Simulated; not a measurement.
# Run report: AlNi$_{3}$, single-point calculation

System: AlNi$_{3}$ (Pm-3m, 8 atoms in the cell).
Method: DFT PBE, scalar-relativistic, plane waves, PAW, spin-polarised.

The structure derives from a Materials Project entry. It belongs to a series of runs on one base structure; here: bulk in the cell of the (1 1 0) plane. Figures and captions count atoms from 1; the log counts them from 0 in places.

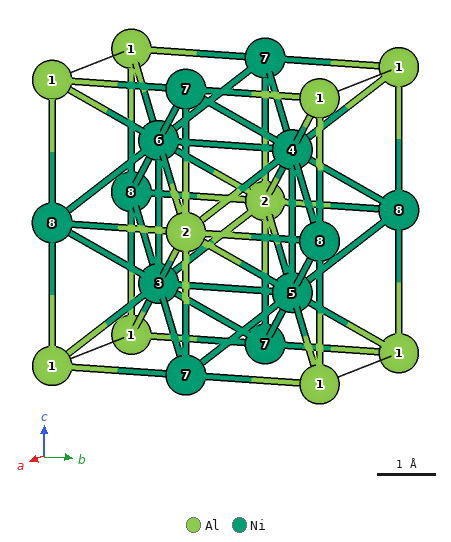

*The input geometry (ball-and-stick view of the cell of the calculation, seen slightly off an axis; atoms are numbered from 1 in the order of the input). An atom can appear more than once, as a periodic image.*

The input
```yaml
crystal:
  lattice:
    - [3.5666789091, 0.0, 0.0]
    - [0.0, 5.0440456858, 0.0]
    - [0.0, 0.0, 5.0440456858]
  atoms:
    - { symbol: Al, position: [0.0, 0.0, 0.0] }
    - { symbol: Al, position: [0.0, 0.5, 0.5] }
    - { symbol: Ni, position: [0.5, 0.25, 0.25], spin: 0.3 }
    - { symbol: Ni, position: [0.5, 0.75, 0.75], spin: 0.3 }
    - { symbol: Ni, position: [0.5, 0.75, 0.25], spin: 0.3 }
    - { symbol: Ni, position: [0.5, 0.25, 0.75], spin: 0.3 }
    - { symbol: Ni, position: [0.0, 0.5, 1.0], spin: 0.3 }
    - { symbol: Ni, position: [0.0, 1.0, 0.5], spin: 0.3 }
basis:
  ecutwfc: 420
kpoints:
  mp_grid: { grid: [10, 8, 8] }
hamiltonian:
  xc: pbe
scf:
  occupations: { method: gaussian, width: 0.1 }
output:
  forces: true
  stress: true
  eigenvalues: true
  populations: true
magnetization:
  spin_polarized: true
```

Hardware: 4 threads of Intel Xeon @ 2.90GHz (Ice Lake), 192 GiB of memory available, shared host.

Command:
```bash
dft run input.yaml --threads 4 --pin off --max-ram 11264MiB --backend cpu --events-out ev --progress --plain --runs-dir out
```

What the program printed
```
Engine: dft, x86_64-unknown-linux-gnu
Pseudopotentials: kind: paw
Pseudopotential: Al, paw, valence charge 3, recommended cutoff 420 eV (normal), Al.paw
Pseudopotential: Ni, paw, valence charge 18, recommended cutoff 420 eV (normal), Ni.paw
Functional definition: PBE
  parameter kappa = 0.804
  parameter beta = 0.06672455060314922
  exchange = pbe_x(kappa = kappa, mu = beta*pi^2/3)
  correlation = pbe_c(beta = beta)
Crystal: 8 atoms, lattice volume = 90.745 Å³
Basis set: ecut = 420 eV, 1783 PW (Γ), exchange–correlation on 48×72×72 points (8 copies of the dense FFT grid, shifted against one another)
Bands: 70, of which v1, the nominal top of the filled ones, is band 57 counted from 1 (56 counted from 0)
Symmetry: 32 space group operations
Space group: Pm-3m (ITA 221), of the structure as read, at distance tolerance 4.5e-5 Å
Magnetic group: BNS 221.92 (UNI 1594), of the structure as read, at distance tolerance 4.5e-5 Å
k-points: 90 of 640
Non-local potential: Al, projectors of the file, l = 0: 2, l = 1: 2, l = 2: 1
Non-local potential: Ni, projectors of the file, l = 0: 3, l = 1: 2, l = 2: 3, l = 3: 1
PAW form: soft (Blöchl's): semilocal exchange-correlation on the pseudo side does not see the compensation charge
PAW one-centre angular grid: Al, 110 points (default); XC on 64 Gauss nodes
PAW one-centre angular grid: Ni, 590 points (default); XC on 64 Gauss nodes
Initial density: superposition of atomic densities (chi_scale 0.1, normalization cell)
Starting moments: Σ|m| = 1.8 μB on 6 of 8 sites
Initial wavefunctions: pseudopotential atomic-orbital guess
Functional: x = pbe(κ = 0.804, μ = 0.2195149727645171), c = pbe(β = 0.06672455060314922)
iter 1 solved again at ethr=2.77e-3 eV; its pass at ethr=3.10e-3 eV (dr2=3.15e0 eV) is discarded
SCF iter   1: F=—  HF=-36110.883558 eV  |F-HF|=—  |Δ(HF+E_count)|=         —  Δρ=4.46e-2 (↑3.68e-2 ↓4.46e-2)  dr2=3.17e0  dr2_m=3.10e-2  M=1.478 μB ∫|m|=1.745 μB  β_m=0.30  ethr=2.77e-3  ⟨swp⟩=1.6  Hψ=57049  notcnv=0
Mixer restart at iter 1: flushing history
preconditioner: auto → Kerker (q_TF=auto, 2.834 Å⁻¹)  [metal: Δε(μ)=0.004 eV  Ē_g=6.936 eV  σ=0.100 eV  W_gap=0.02  n_scr=38 (ndim 8)  ℏωp=31.7 eV  f_vac=0.000  D(μ)=7.47/eV (n_scr^D=80)]
spin=Collinear: Kerker preconditioning applied to the charge; magnetization (m = ρ↑ − ρ↓) channel mixes plain (no charge-response kernel on spin).
SCF iter   2: F=—  HF=-36110.471289 eV  |F-HF|=—  |Δ(HF+E_count)|=   4.12e-1  Δρ=2.53e-2 (↑2.53e-2 ↓1.86e-2)  dr2=8.19e-1  dr2_m=1.00e-1  M=1.826 μB ∫|m|=2.110 μB  β_m=0.29  ethr=2.77e-3  ⟨swp⟩=2.0  Hψ=19740  notcnv=0
SCF iter   3: F=—  HF=-36112.419753 eV  |F-HF|=—  |Δ(HF+E_count)|=    1.95e0  Δρ=2.12e-2 (↑2.12e-2 ↓1.52e-2)  dr2=7.73e-1  dr2_m=5.75e-2  M=1.791 μB ∫|m|=2.104 μB  β_m=0.38  ethr=7.18e-4  ⟨swp⟩=2.0  Hψ=15662  notcnv=0  defer=1129
SCF iter   4: F=—  HF=-36115.190933 eV  |F-HF|=—  |Δ(HF+E_count)|=    2.77e0  Δρ=1.74e-2 (↑1.74e-2 ↓1.44e-2)  dr2=8.46e-1  dr2_m=9.42e-3  M=1.667 μB ∫|m|=2.018 μB  β_m=0.45  ethr=6.78e-4  ⟨swp⟩=2.3  Hψ=18253  notcnv=0  defer=1130
SCF iter   5: F=—  HF=-36116.334351 eV  |F-HF|=—  |Δ(HF+E_count)|=    1.14e0  Δρ=7.09e-3 (↑6.24e-3 ↓7.09e-3)  dr2=1.38e-1  dr2_m=1.60e-2  M=1.619 μB ∫|m|=1.978 μB  β_m=0.61  ethr=6.78e-4  ⟨swp⟩=2.2  Hψ=20050  notcnv=0  defer=1161
SCF iter   6: F=—  HF=-36116.775374 eV  |F-HF|=—  |Δ(HF+E_count)|=   4.41e-1  Δρ=4.58e-3 (↑4.52e-3 ↓4.58e-3)  dr2=3.62e-2  dr2_m=1.05e-4  M=1.470 μB ∫|m|=1.861 μB  β_m=0.81  ethr=1.21e-4  ⟨swp⟩=2.5  Hψ=20625  notcnv=0  defer=1161
SCF iter   7: F=—  HF=-36116.799343 eV  |F-HF|=—  |Δ(HF+E_count)|=   2.40e-2  Δρ=4.29e-3 (↑3.98e-3 ↓4.29e-3)  dr2=3.75e-2  dr2_m=1.00e-4  M=1.501 μB ∫|m|=1.895 μB  β_m=0.62  ethr=3.17e-5  ⟨swp⟩=2.0  Hψ=24076  notcnv=0  defer=1148
SCF iter   8: F=—  HF=-36116.796110 eV  |F-HF|=—  |Δ(HF+E_count)|=   3.23e-3  Δρ=1.32e-3 (↑1.32e-3 ↓9.35e-4)  dr2=2.91e-3  dr2_m=9.05e-5  M=1.503 μB ∫|m|=1.898 μB  β_m=0.62  ethr=3.17e-5  ⟨swp⟩=2.0  Hψ=18427  notcnv=0  defer=1148
SCF iter   9: F=—  HF=-36116.796322 eV  |F-HF|=—  |Δ(HF+E_count)|=   2.11e-4  Δρ=8.49e-4 (↑8.49e-4 ↓3.90e-4)  dr2=1.03e-3  dr2_m=5.33e-5  M=1.505 μB ∫|m|=1.900 μB  β_m=0.81  ethr=2.55e-6  ⟨swp⟩=2.3  Hψ=17120  notcnv=0  defer=1148
SCF iter  10: F=—  HF=-36116.797813 eV  |F-HF|=—  |Δ(HF+E_count)|=   1.49e-3  Δρ=4.89e-5 (↑4.27e-5 ↓4.89e-5)  dr2=4.74e-6  dr2_m=1.70e-7  M=1.509 μB ∫|m|=1.904 μB  β_m=0.90  ethr=9.07e-7  ⟨swp⟩=2.0  Hψ=18301  notcnv=0  defer=1148
SCF iter  11: F=—  HF=-36116.797856 eV  |F-HF|=—  |Δ(HF+E_count)|=   4.29e-5  Δρ=3.80e-5 (↑3.80e-5 ↓2.28e-5)  dr2=2.25e-6  dr2_m=1.01e-7  M=1.509 μB ∫|m|=1.904 μB  β_m=0.94  ethr=4.16e-9  ⟨swp⟩=2.0  Hψ=20280  notcnv=0  defer=1148
SCF iter  12: F=—  HF=-36116.797856 eV  |F-HF|=—  |Δ(HF+E_count)|=   4.20e-7  Δρ=3.95e-5 (↑1.90e-5 ↓3.95e-5)  dr2=2.19e-6  dr2_m=9.99e-8  M=1.509 μB ∫|m|=1.904 μB  β_m=0.97  ethr=1.98e-9  ⟨swp⟩=2.0  Hψ=18533  notcnv=0  defer=1148
SCF iter  13: F=—  HF=-36116.797856 eV  |F-HF|=—  |Δ(HF+E_count)|=   3.24e-7  Δρ=1.89e-5 (↑1.19e-5 ↓1.89e-5)  dr2=6.17e-7  dr2_m=1.35e-8  M=1.509 μB ∫|m|=1.903 μB  β_m=0.96  ethr=1.92e-9  ⟨swp⟩=1.8  Hψ=14269  notcnv=0  defer=1148
SCF iter  14: F=—  HF=-36116.797856 eV  |F-HF|=—  |Δ(HF+E_count)|=   7.31e-8  Δρ=4.30e-6 (↑2.32e-6 ↓4.30e-6)  dr2=2.73e-8  dr2_m=2.27e-9  M=1.509 μB ∫|m|=1.903 μB  β_m=0.86  ethr=5.41e-10  ⟨swp⟩=2.0  Hψ=16282  notcnv=0  defer=1148
SCF iter  15: F=-36116.797856 eV  HF=-36116.797856 eV  |F-HF|=8.69e-8  |Δ(HF+E_count)|=   7.46e-9  Δρ=7.18e-6 (↑4.28e-6 ↓7.18e-6)  dr2=9.32e-8  dr2_m=1.90e-9  M=1.509 μB ∫|m|=1.903 μB  ethr=2.40e-11  ⟨swp⟩=7.9  Hψ=52613  notcnv=0
SCF 1 converged in 15 iterations: F = -36116.797856 eV  dr2 = 9.32e-8
  greatest PAW one-centre occupation: 1.001 electrons in one spin orbital (limit 2), on the Ni atom at site 3 (counted from 0), in its partial waves of l = 1
```

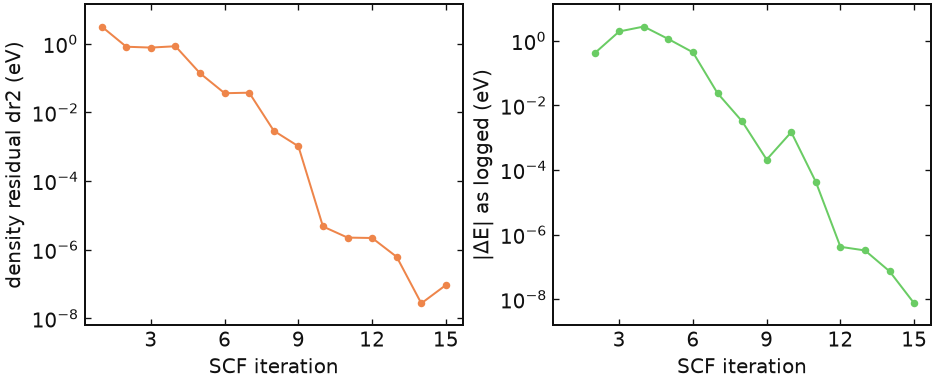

*Convergence of the self-consistent field: density residual dr2 and size of the energy change against the SCF iteration.*

The residual comes down, with one marked jump up, by a factor of about 3, at step 15.

```
SCF converged after 15 iterations
Magnetization: 1.5087 μB (57.7543 up, 56.2457 down)
Absolute magnetization: 1.9045 μB (∫|ρ↑−ρ↓|, with the PAW one-centre terms)
Spin contamination: 0.0232 ħ² per cell (⟨S²⟩ above its minimum at these occupations)
Per-site moments (μB) at R_I (Å): [(-0.017544877517933242, 1.0403344226962499), (-0.017544877517932628, 1.0403344226962499), (0.28073930680486464, 1.0403344226962496), (0.28073930680486536, 1.0403344226962496), (0.28073930680486525, 1.0403344226962496), (0.28073930680486486, 1.0403344226962496), (0.2796375196809521, 1.0403344226962499), (0.27963751968095146, 1.0403344226962499)]
Free energy (F): -36116.797856 eV
Harris-Foulkes:  -36116.797856 eV  (|F-HF|=8.69e-8)
Internal energy: -36116.765342 eV  (E = F + TS)
E sigma→0 (E₀):  -36116.781599 eV
Entropy (-TS):   -0.032514 eV (-4.064 meV/atom)
Fermi energy:    15.741306 eV
--- Per-component energies (eV) ---
  E_band       = -1877.119935
  E_kinetic    = 1752.344899
  E_local      = -24068.888744  (includes V_loc(G=0)·N_el)
  E_nonlocal   = 3835.608370
  E_hartree    = 10246.458353
  E_xc         = -592.626099
  E_vxc        = -719.774238  (∫ρ·V_xc dr)
  E_paw        = -10718.498127  (= ΣΔE_a)
  E_vpaw       = -3169.301233  (= ΣTr[D̂ρ^β])
  E_aug_tail   = 0.002819  (compensation charges beyond the density's cutoff)
  E_ewald      = -16571.166812
  E_smearing   = -0.032514  (= −TS)
  E_closure    = 0.000000  (closes the sum)
  Σ components = -36116.797856   (vs F -36116.797856, Δ=0.00e0)
--- Forces (eV/Å), atoms counted from 1 ---
  atom   1  Al     0.00000000     0.00000000    -0.00000000
  atom   2  Al     0.00000000    -0.00000000    -0.00000000
  atom   3  Ni     0.00000000     0.00000000    -0.00000000
  atom   4  Ni     0.00000000     0.00000000     0.00000000
  atom   5  Ni     0.00000000     0.00000000    -0.00000000
  atom   6  Ni     0.00000000     0.00000000     0.00000000
  atom   7  Ni    -0.00000000     0.00000000    -0.00000000
  atom   8  Ni    -0.00000000     0.00000000    -0.00000000
  max |Σ_I F_I| component: 2.49e-29 eV/Å
--- Stress (GPa, compression-positive) ---
        0.021460       0.000000      -0.000000
        0.000000       0.016037       0.000000
        0.000000       0.000000       0.016037
  P = ⅓ Tr σ = 0.0178 GPa (0.178 kbar)
--- Band table (eV; the first three rows and the last of 180) ---
  k-point 0 ↑: bands = ["-87.4015", "-87.3828", "-87.3828", "-87.3826", "-87.3735", "-87.3734", "-47.8463", "-47.8459", "-47.8459", "-47.8369", "-47.8278", "-47.7818", "-47.7818", "-47.7812", "-47.7812", "-47.7729", "-47.7717", "-47.7712", "-47.7712", "-47.7269", "-47.7196", "-47.7171", "-47.7167", "-47.7167", "5.7632", "10.1366", "10.7811", "10.7811", "11.4218", "12.0917", "12.0919", "12.3987", "12.4350", "12.4350", "12.4352", "12.6341", "13.0418", "13.2339", "13.2339", "13.7277", "13.7277", "14.3253", "14.3555", "14.3555", "14.3560", "14.4327", "14.4327", "14.5285", "14.7371", "14.7761", "15.1530", "15.1697", "15.1699", "15.4660", "15.6337", "15.6337", "15.6338", "16.5424", "16.5424", "16.5574", "16.5576", "16.5576", "22.2105", "22.2106", "22.9279", "23.8128", "23.8160", "23.8160", "24.1551", "26.8626"]
  k-point 1 ↑: bands = ["-87.4011", "-87.3855", "-87.3825", "-87.3803", "-87.3739", "-87.3735", "-47.8455", "-47.8449", "-47.8426", "-47.8354", "-47.8269", "-47.7904", "-47.7831", "-47.7808", "-47.7800", "-47.7725", "-47.7721", "-47.7703", "-47.7640", "-47.7292", "-47.7201", "-47.7201", "-47.7182", "-47.7168", "5.8583", "9.6801", "10.8475", "10.9472", "11.4530", "12.0641", "12.1223", "12.4383", "12.4504", "12.4699", "12.5048", "12.6379", "13.0277", "13.1706", "13.2507", "13.6400", "13.8133", "14.2645", "14.3025", "14.3640", "14.3681", "14.3696", "14.4727", "14.6161", "14.7543", "14.8122", "15.1273", "15.1575", "15.1841", "15.3643", "15.4266", "15.4380", "15.6130", "16.4451", "16.5503", "16.6322", "16.8722", "16.9069", "22.2878", "22.5290", "22.7798", "23.1967", "23.9284", "23.9783", "24.5356", "26.4645"]
  k-point 2 ↑: bands = ["-87.3997", "-87.3885", "-87.3814", "-87.3783", "-87.3749", "-87.3739", "-47.8444", "-47.8407", "-47.8352", "-47.8333", "-47.8200", "-47.8027", "-47.7872", "-47.7798", "-47.7765", "-47.7749", "-47.7731", "-47.7677", "-47.7527", "-47.7363", "-47.7295", "-47.7213", "-47.7203", "-47.7173", "6.1413", "8.8533", "11.0340", "11.1733", "11.5318", "11.9766", "12.2054", "12.4498", "12.4904", "12.5723", "12.5928", "12.6221", "13.0226", "13.0579", "13.3166", "13.4341", "14.0194", "14.0257", "14.1672", "14.2422", "14.4105", "14.4625", "14.5939", "14.7050", "14.7691", "14.7779", "14.9710", "15.0618", "15.1188", "15.1220", "15.2921", "15.3392", "15.5513", "16.1957", "16.5738", "16.6994", "17.6109", "17.8177", "21.6343", "22.3758", "23.3952", "23.5863", "24.0259", "24.2603", "24.9769", "25.2142"]
  k-point 89 ↓: bands = ["-87.0293", "-87.0293", "-87.0282", "-87.0282", "-87.0282", "-87.0282", "-47.5208", "-47.5208", "-47.4648", "-47.4648", "-47.4646", "-47.4646", "-47.4643", "-47.4643", "-47.4634", "-47.4634", "-47.4290", "-47.4290", "-47.4093", "-47.4093", "-47.3721", "-47.3721", "-47.3187", "-47.3187", "10.1204", "10.1204", "10.8169", "10.8169", "10.8171", "10.8171", "12.4063", "12.4063", "12.7604", "12.7604", "13.3839", "13.3839", "13.5055", "13.5055", "13.5055", "13.5055", "14.0958", "14.0958", "14.0960", "14.0960", "14.5955", "14.5955", "14.6214", "14.6214", "14.6223", "14.6223", "14.6501", "14.6501", "14.9749", "14.9749", "15.1770", "15.1770", "15.2991", "15.2991", "16.8554", "16.8554", "16.8557", "16.8557", "23.8359", "23.8359", "23.8610", "23.8610", "23.8610", "23.8610", "24.1371", "24.1371"]
--- Löwdin populations: 8 sites ---
  site symbol       q [e]    m [muB]
     0     Al      3.5601    -0.0469
     1     Al      3.5601    -0.0469
     2     Ni     17.6224     0.2774
     3     Ni     17.6224     0.2774
     4     Ni     17.6224     0.2774
     5     Ni     17.6224     0.2774
     6     Ni     17.6225     0.2764
     7     Ni     17.6225     0.2764
  spilling = 0.010045 (of n_electrons = 114.000000)
```

File populations.tsv
```
# site	symbol	l	j	q_up	q_dn
# orbitals = lowdin
# n_electrons = 114.000000
# spilling = 0.010045
0	Al	0_3S	-	0.585756	0.584424
0	Al	1_3P	-	1.170828	1.219098
1	Al	0_3S	-	0.585756	0.584424
1	Al	1_3P	-	1.170828	1.219098
2	Ni	0_3S	-	0.994039	0.994142
2	Ni	0_4S	-	0.364089	0.370705
2	Ni	1_3P	-	2.997380	2.997483
2	Ni	2_3D	-	4.594424	4.310174
3	Ni	0_3S	-	0.994039	0.994142
3	Ni	0_4S	-	0.364089	0.370705
3	Ni	1_3P	-	2.997380	2.997483
3	Ni	2_3D	-	4.594424	4.310174
4	Ni	0_3S	-	0.994039	0.994142
4	Ni	0_4S	-	0.364089	0.370705
4	Ni	1_3P	-	2.997380	2.997483
4	Ni	2_3D	-	4.594424	4.310174
5	Ni	0_3S	-	0.994039	0.994142
5	Ni	0_4S	-	0.364089	0.370705
5	Ni	1_3P	-	2.997380	2.997483
5	Ni	2_3D	-	4.594424	4.310174
6	Ni	0_3S	-	0.994039	0.994142
6	Ni	0_4S	-	0.364084	0.370721
6	Ni	1_3P	-	2.997379	2.997483
6	Ni	2_3D	-	4.593917	4.310690
7	Ni	0_3S	-	0.994039	0.994142
7	Ni	0_4S	-	0.364084	0.370721
7	Ni	1_3P	-	2.997379	2.997483
7	Ni	2_3D	-	4.593917	4.310690
```

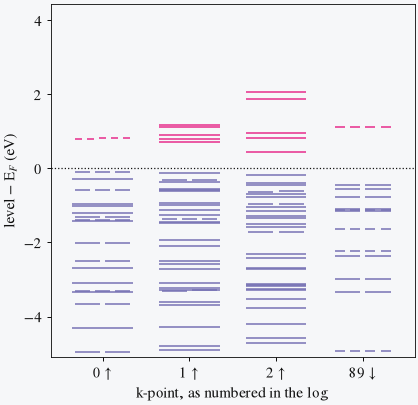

*Kohn–Sham levels near the Fermi level (dotted) at the few k-points that the log prints; levels within 0.02 eV of each other stand side by side.*

The system is metallic on the full mesh.

Key numbers

- outcome: converged
- space group (tolerance 0.01 Å): Pm-3m (221)
- electrons treated: 114
- free energy: −36116.7979 eV
- Fermi energy: 15.741 eV
- gap on the k-point mesh: none (metallic)
- net moment of the cell: 1.51 μB
- integrated absolute moment: 1.90 μB
- pressure: 0.02 GPa
- largest force (length of the vector): under 0.001 eV/Å
- wall time: 35 s (CPU time 2.1 min)
- peak memory: 1.1 GiB
